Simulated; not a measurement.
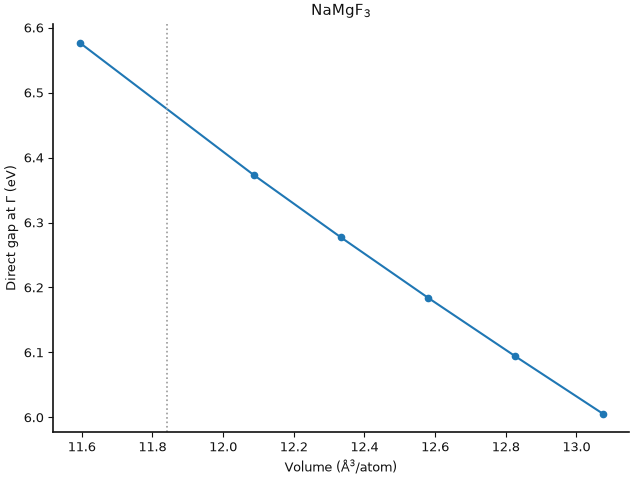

Direct gap at Γ. One run is left out (dotted line).

System: cubic perovskite-type NaMgF₃, space group Pm-3m, 5 atoms in the cell. The cell is scaled uniformly. PBEsol, all-electron LAPW, no spin polarisation, no spin-orbit coupling, 7×7×7 k mesh, Fermi-Dirac smearing of 0.05 eV.

```
       volume  Γ (eV)  pressure (GPa)
11.59 Å³/atom    6.58             2.2
12.09 Å³/atom    6.37            −1.0
12.33 Å³/atom    6.28            −2.3
12.58 Å³/atom    6.18            −3.5
12.83 Å³/atom    6.09            −4.6
13.07 Å³/atom    6.01            −5.5
```

**What does the missing run, at 11.84 Å³/atom, give?**

A fit through the other points against the logarithm of the volume gives 6.47 eV at Γ (a straight line). The run itself gives 6.47 eV, within 0.01 eV of the estimate.

**What is the deformation potential dE/d ln V?**

A straight line against ln V has a slope of −4.7 eV at Γ.

The smallest gap over all k points computed is 6.16, 6.06, 5.96, 5.87, 5.78, 5.70 and 5.61 eV in turn; it lies up to 0.42 eV under the lowest value plotted. LDA, GGA and most meta-GGA functionals understate gaps. NaMgF3 is cubic only at high temperature; at room temperature it is distorted. A mesh with an odd division misses points of the zone boundary, where a smaller gap can lie.

Timing: 7 timed runs behind this (PBEsol single point; inputs of 5 atoms) took 4 to 8.7 s of wall time each (median 5.5 s), on 4 threads of Intel Xeon Platinum 8259CL (Skylake/Cascade Lake). Launch command: `dft run input.yaml --threads 4 --pin off --max-ram 12288MiB --backend cpu --events-out ev --progress --plain --runs-dir out`. The hosts were shared, so the times are rough. The program was a development build.
